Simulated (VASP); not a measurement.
# Electron bands of CdCu₂SnS₄, by element

CdCu₂SnS₄ in the tetragonal space group I4̄2m; a = 5.764 Å and c = 11.272 Å. Calculated in VASP with the LDA functional (8 × 8 × 8 k-points). The size of the dots shows how much of each state lies on each element, as shares of the weight projected on atoms.

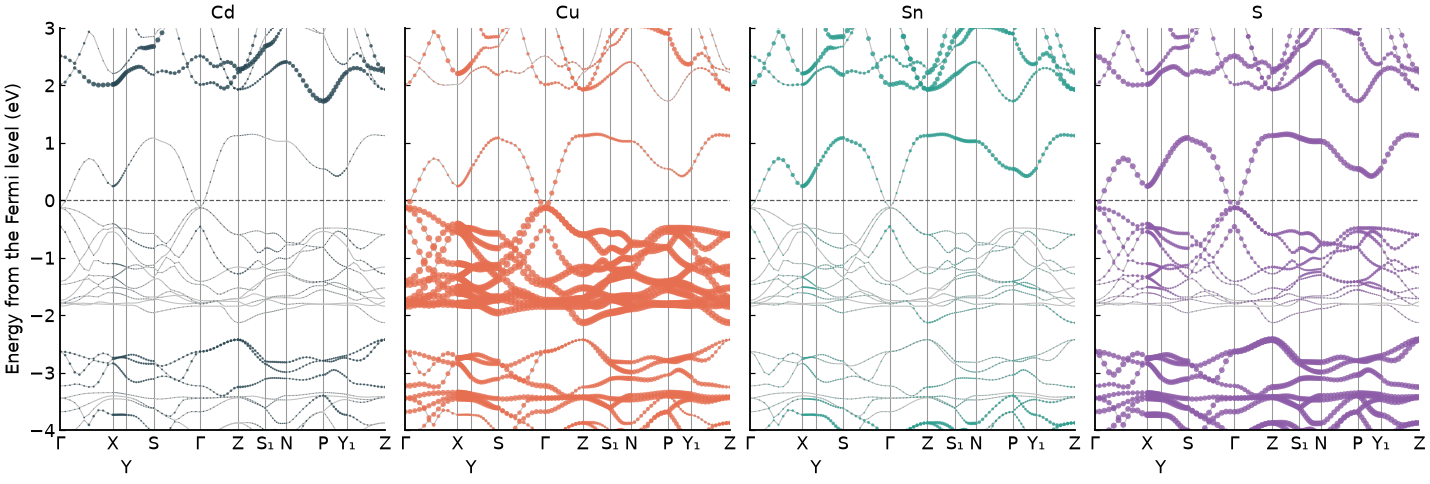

Within 0.3 eV of the Fermi level the states on these lines have 54 % of their weight on Cu, 38 % on S, 6 % on Sn and 3 % on Cd. Spin–orbit coupling is left out; with Sn in the crystal it would split and shift some of these bands, gaps included. The run says nothing on whether this crystal structure is the stable one.

Cost of the run (VASP, SCF and bands, LDA, CdCu2SnS4, 8 atoms, k-mesh 8×8×8, cutoff 400 eV): 2.6 min of wall time on 8 MPI ranks of AMD EPYC 9R45 (Zen 5), shared host.
